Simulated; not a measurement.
# W: thermal expansion from first principles

Tungsten (W, space group Im3̄m, No. 229); a = 3.154 Å. Computed with PBEsol phonons from the program in the quasi-harmonic approximation.

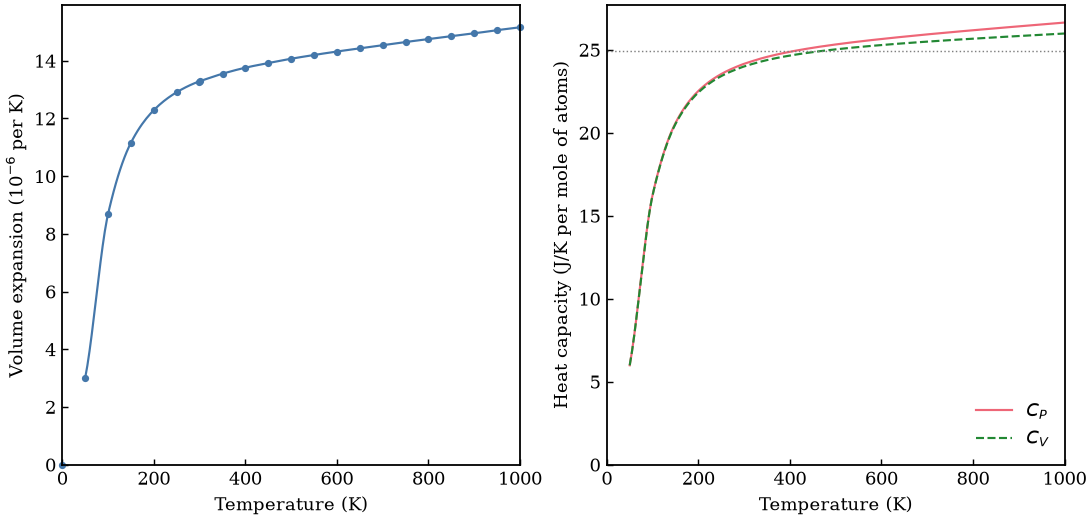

At 300 K the volume grows by 13.3 × 10⁻⁶ per kelvin, which is 4.4 × 10⁻⁶ for a length. At 1000 K the heat capacity at constant pressure exceeds that at constant volume by 0.7 J/K per mole of atoms. The quasi-harmonic approximation behind this lets the phonons depend on the volume and on nothing else, which fails near melting.

Measured cost: 8.9 min on 8 threads of Arm Neoverse V1, shared host (DFPT phonons and thermal expansion, PBEsol, W, 1 atom, k-mesh 20×20×20, cutoff 487.2 eV, q-mesh 4×4×4).
